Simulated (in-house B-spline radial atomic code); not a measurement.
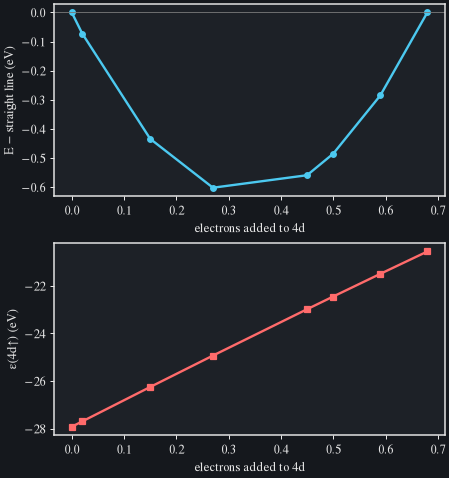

Theory: scalar-relativistic (spin-free one-electron X2C) M06-L, spin-polarised, spherical fractional occupations, Fermi nucleus, basis-set limit (computed with an in-house B-spline radial code). The occupation of the 4d shell is varied from Zr³⁺ ([Kr] 4d1 (high spin)) to Zr with charge +2.32 ([Kr] 4d1.68 (4d: 1.68 up, 0 down)), with spherical fractional occupations. The plot shows the total energy less the straight line between the end points, and the eigenvalue of 4d↑.

### What does the shape say about the method?

The curve is convex (below the straight line), with the largest deviation among the points computed, −0.60 eV, at 0.27. The eigenvalue, which is the slope of the energy (Janak's theorem), moves from −27.9 eV at 0 to −20.6 eV at 0.68. Convexity is the mark of the delocalisation error, which puts fractional charges too low; for p, d and f shells the spherical spreading of the fraction adds to it. One end point is itself fractional, so the deviation from the line between whole numbers would be larger.

Timing: 8 timed runs behind this took 0.24 to 1.3 s of wall time each (median 0.26 s), on one thread (processor not recorded).
